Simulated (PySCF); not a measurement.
**C3H6Si (SMILES C=C[C][SiH3]) at UB3LYP/STO-3G**

Aim: the vertical ionisation energy of C3H6Si at UB3LYP/STO-3G, from 2 runs. Input form: a Python script.

The calculation is run with PySCF 2.14.0.

## (1) The molecule

The species is C3H6Si (10 atoms), meant as a triplet with charge 0. SMILES: `C=C[C][SiH3]`. Geometry: relaxed at GFN2-xTB.

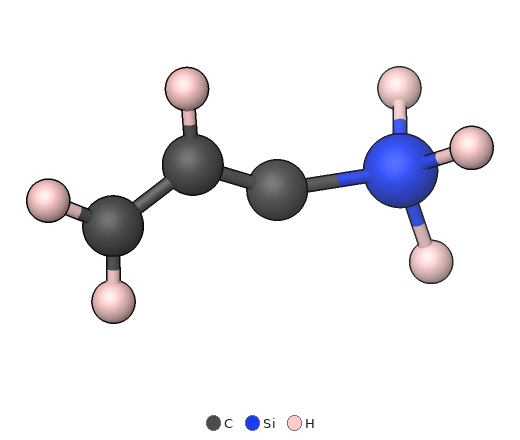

The structure, seen from a chosen angle (carbon dark grey, silicon blue, hydrogen pink).

## (2) The energy at UB3LYP/STO-3G

input.xyz

```xyz
10

C      0.133790     2.231320    -0.031950
C      0.436360     0.948760    -0.413440
C     -0.102790    -0.177730     0.103260
Si    -0.358920    -1.970110     0.282260
H     -0.589400     2.419420     0.741740
H      0.606670     3.079820    -0.492090
H      1.181630     0.835850    -1.207360
H     -0.788670    -2.559540    -0.993930
H     -1.402190    -2.187930     1.289370
H      0.883510    -2.619840     0.722140
```

input.py

```python
from pyscf import gto, dft

molecule = gto.Mole()
molecule.atom = 'input.xyz'
molecule.charge = 0
molecule.max_memory = 1860
molecule.verbose = 4
molecule.spin = 2
molecule.basis = 'sto-3g'
molecule.build()

mf = dft.UKS(molecule)
mf.xc = 'b3lyp'
mf.grids.level = 4
mf.conv_tol = 1e-10
mf.kernel()
if not mf.converged:
    mf = mf.newton().run(mf.mo_coeff, mf.mo_occ)

energy = mf.e_tot
print('E = %.10f Eh' % energy)
```

Started as:

```console
$ OMP_NUM_THREADS=1 python input.py
```

The program printed:

```text
PySCF version 2.14.0

[INPUT] num. atoms = 10
[INPUT] num. electrons = 38
[INPUT] charge = 0
[INPUT] spin (= nelec alpha-beta = 2S) = 2
[INPUT] symmetry False subgroup None
[INPUT] Mole.unit = angstrom
[INPUT] Symbol           X                Y                Z      unit          X                Y                Z       unit  Magmom
[INPUT]  1 C      0.133790000000   2.231320000000  -0.031950000000 AA    0.252826458206   4.216583696265  -0.060376749680 Bohr   0.0
[INPUT]  2 C      0.436360000000   0.948760000000  -0.413440000000 AA    0.824600891715   1.792896557942  -0.781288368940 Bohr   0.0
[INPUT]  3 C     -0.102790000000  -0.177730000000   0.103260000000 AA   -0.194244948344  -0.335861024119   0.195133119623 Bohr   0.0
[INPUT]  4 Si    -0.358920000000  -1.970110000000   0.282260000000 AA   -0.678260500629  -3.722968335267   0.533394095920 Bohr   0.0
[INPUT]  5 H     -0.589400000000   2.419420000000   0.741740000000 AA   -1.113804577819   4.572041180295   1.401685455635 Bohr   0.0
[INPUT]  6 H      0.606670000000   3.079820000000  -0.492090000000 AA    1.146440147990   5.820016312958  -0.929915328637 Bohr   0.0
[INPUT]  7 H      1.181630000000   0.835850000000  -1.207360000000 AA    2.232957080570   1.579527581218  -2.281579733755 Bohr   0.0
[INPUT]  8 H     -0.788670000000  -2.559540000000  -0.993930000000 AA   -1.490370302661  -4.836829604869  -1.878255486989 Bohr   0.0
[INPUT]  9 H     -1.402190000000  -2.187930000000   1.289370000000 AA   -2.649755074604  -4.134588479720   2.436556173230 Bohr   0.0
[INPUT] 10 H      0.883510000000  -2.619840000000   0.722140000000 AA    1.669591928314  -4.950780090181   1.364646823593 Bohr   0.0

nuclear repulsion = 132.557862906062
number of shells = 20
number of NR pGTOs = 90
number of NR cGTOs = 30
basis = sto-3g
ecp = {}

******** <class 'pyscf.dft.uks.UKS'> ********
method = UKS
initial guess = minao
damping factor = 0
level_shift factor = 0
DIIS = <class 'pyscf.scf.diis.CDIIS'>
diis_start_cycle = 1
diis_space = 8
diis_damp = 0
SCF conv_tol = 1e-10
SCF conv_tol_grad = None
SCF max_cycles = 50
direct_scf = True
direct_scf_tol = 1e-13
number electrons alpha = 20  beta = 18
XC library pyscf.dft.libxc version 7.0.0
    S. Lehtola, C. Steigemann, M. J.T. Oliveira, and M. A.L. Marques.,  SoftwareX 7, 1–5 (2018)
XC functionals = b3lyp
    P. J. Stephens, F. J. Devlin, C. F. Chabalowski, and M. J. Frisch.,  J. Phys. Chem. 98, 11623 (1994)
radial grids:
    Treutler-Ahlrichs [JCP 102, 346 (1995); DOI:10.1063/1.469408] (M4) radial grids

becke partition: Becke, JCP 88, 2547 (1988); DOI:10.1063/1.454033
pruning grids: <function nwchem_prune>
grids dens level: 4
symmetrized grids: False
atomic radii adjust function: <function treutler_atomic_radii_adjust>
small_rho_cutoff = 0
Set gradient conv threshold to 1e-05
tot grids = 208992
init E= -402.604106324595
[... the frontier-level lines of each cycle are left out ...]


cycle= 1 E= -402.462446088078  delta_E= 0.142  |g|= 0.165  |ddm|= 2.83
cycle= 2 E= -402.477886264967  delta_E= -0.0154  |g|= 0.134  |ddm|= 0.487
cycle= 3 E= -402.490461650427  delta_E= -0.0126  |g|= 0.0492  |ddm|= 0.263
cycle= 4 E= -402.492373746901  delta_E= -0.00191  |g|= 0.0184  |ddm|= 0.0933
cycle= 5 E= -402.492857553119  delta_E= -0.000484  |g|= 0.00488  |ddm|= 0.0514
cycle= 6 E= -402.49288442594  delta_E= -2.69e-05  |g|= 0.00312  |ddm|= 0.0129
cycle= 7 E= -402.49289254396  delta_E= -8.12e-06  |g|= 0.000288  |ddm|= 0.00594
cycle= 8 E= -402.492892690165  delta_E= -1.46e-07  |g|= 7.85e-05  |ddm|= 0.000891
cycle= 9 E= -402.492892704789  delta_E= -1.46e-08  |g|= 2.48e-05  |ddm|= 0.000347
cycle= 10 E= -402.492892706043  delta_E= -1.25e-09  |g|= 8.23e-06  |ddm|= 9.15e-05
cycle= 11 E= -402.492892706223  delta_E= -1.8e-10  |g|= 2.44e-06  |ddm|= 3.52e-05
cycle= 12 E= -402.492892706245  delta_E= -2.16e-11  |g|= 8.16e-07  |ddm|= 1.46e-05
Extra cycle  E= -402.492892706245  delta_E= -5.68e-13  |g|= 5.78e-07  |ddm|= 2.53e-06
converged SCF energy = -402.492892706245  <S^2> = 2.0534814  2S+1 = 3.0354449
E = -402.4928927062 Eh
```

Wall time 9.9 s (1 thread of Arm Neoverse V1, shared host); peak memory 0.26 GiB.

## (3) The doublet cation at the same level

calc.py

```python
from pyscf import gto, dft

mol = gto.Mole()
mol.atom = '''
C      0.252826     4.216584    -0.060377
C      0.824601     1.792897    -0.781288
C     -0.194245    -0.335861     0.195133
Si    -0.678261    -3.722968     0.533394
H     -1.113805     4.572041     1.401685
H      1.146440     5.820016    -0.929915
H      2.232957     1.579528    -2.281580
H     -1.490370    -4.836830    -1.878255
H     -2.649755    -4.134588     2.436556
H      1.669592    -4.950780     1.364647
'''
mol.charge = 1
mol.basis = 'sto-3g'
mol.spin = 1
mol.unit = 'bohr'
mol.verbose = 4
mol.max_memory = 1860
mol.build()

mf = dft.UKS(mol)
mf.xc = 'b3lyp'
mf.grids.level = 4
mf.conv_tol = 1e-10
mf.kernel()
if not mf.converged:
    mf = mf.newton().run(mf.mo_coeff, mf.mo_occ)

energy = mf.e_tot
print(f'total energy: {energy:.8f} hartree')
```

Started as:

```console
$ OMP_NUM_THREADS=1 python calc.py
```

The program printed:

```text
PySCF version 2.14.0

[INPUT] num. atoms = 10
[INPUT] num. electrons = 37
[INPUT] charge = 1
[INPUT] spin (= nelec alpha-beta = 2S) = 1
[INPUT] symmetry False subgroup None
[INPUT] Mole.unit = bohr
[INPUT] Symbol           X                Y                Z      unit          X                Y                Z       unit  Magmom
[INPUT]  1 C      0.133789757528   2.231320160730  -0.031950132464 AA    0.252826000000   4.216584000000  -0.060377000000 Bohr   0.0
[INPUT]  2 C      0.436360057302   0.948760233927  -0.413439804765 AA    0.824601000000   1.792897000000  -0.781288000000 Bohr   0.0
[INPUT]  3 C     -0.102790027335  -0.177729987237   0.103259936698 AA   -0.194245000000  -0.335861000000   0.195133000000 Bohr   0.0
[INPUT]  4 Si    -0.358920264256  -1.970109822584   0.282259949241 AA   -0.678261000000  -3.722968000000   0.533394000000 Bohr   0.0
[INPUT]  5 H     -0.589400223409   2.419419904592   0.741739758888 AA   -1.113805000000   4.572041000000   1.401685000000 Bohr   0.0
[INPUT]  6 H      0.606669921687   3.079819834390  -0.492089826093 AA    1.146440000000   5.820016000000  -0.929915000000 Bohr   0.0
[INPUT]  7 H      1.181629957364   0.835850221610  -1.207360140891 AA    2.232957000000   1.579528000000  -2.281580000000 Bohr   0.0
[INPUT]  8 H     -0.788669839839  -2.559540209094  -0.993929742297 AA   -1.490370000000  -4.836830000000  -1.878255000000 Bohr   0.0
[INPUT]  9 H     -1.402189960521  -2.187929746143   1.289369908330 AA   -2.649755000000  -4.134588000000   2.436556000000 Bohr   0.0
[INPUT] 10 H      0.883510037934  -2.619839952279   0.722140093350 AA    1.669592000000  -4.950780000000   1.364647000000 Bohr   0.0

nuclear repulsion = 132.55786544189
number of shells = 20
number of NR pGTOs = 90
number of NR cGTOs = 30
basis = sto-3g
ecp = {}

[... 32 lines left out ...]
[... the frontier-level lines of each cycle are left out ...]
[... 3 lines left out ...]
[... 102 lines left out ...]
converged SCF energy = -402.266576265725  <S^2> = 0.76396894  2S+1 = 2.0139205
total energy: -402.26657627 hartree
```

It took 18 s on 1 thread of Arm Neoverse V1, shared host; peak memory 0.26 GiB.

## (4) Results

At UB3LYP/STO-3G:

| quantity | value |
| --- | --- |
| triplet C3H6Si: total energy | -402.49289 Eh |
| triplet C3H6Si: dipole moment | 0.63 D |
| triplet C3H6Si: HOMO energy (highest over α and β) | -3.31 eV |
| triplet C3H6Si: LUMO energy (lowest over α and β) | 1.08 eV |
| triplet C3H6Si: ⟨S²⟩ | 2.053 |
| doublet cation: total energy | -402.26658 Eh |
| doublet cation: HOMO energy (highest over α and β) | -11.31 eV |
| doublet cation: LUMO energy (lowest over α and β) | -8.85 eV |
| doublet cation: ⟨S²⟩ | 0.764 |
| vertical ionisation energy (to the doublet cation) | 6.158 eV |

The vertical ionisation energy comes to 6.16 eV (142 kcal/mol). In a minimal basis such a difference can be off by several eV, whatever the method.
